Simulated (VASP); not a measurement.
# ScAl₃: electron bands, by element

ScAl₃ (space group Pm3̄m, No. 221), with a = 4.088 Å. Calculated in VASP with the r²SCAN functional (7 × 7 × 7 k-points). The size of the dots shows how much of each state lies on each element, as shares of the weight projected on atoms.

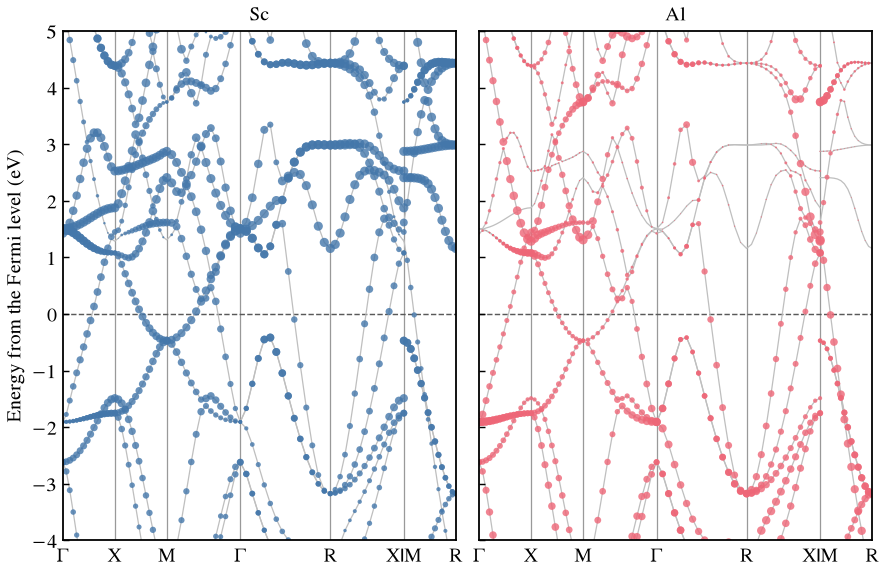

Within 0.3 eV of the Fermi level the states on these lines have 67 % of their weight on Sc and 33 % on Al.

Measured cost: 29 s on 4 MPI ranks of Intel Xeon 6975P-C (Granite Rapids), shared host (VASP, SCF and bands, r2SCAN, ScAl3, 4 atoms, k-mesh 7×7×7, cutoff 400 eV).
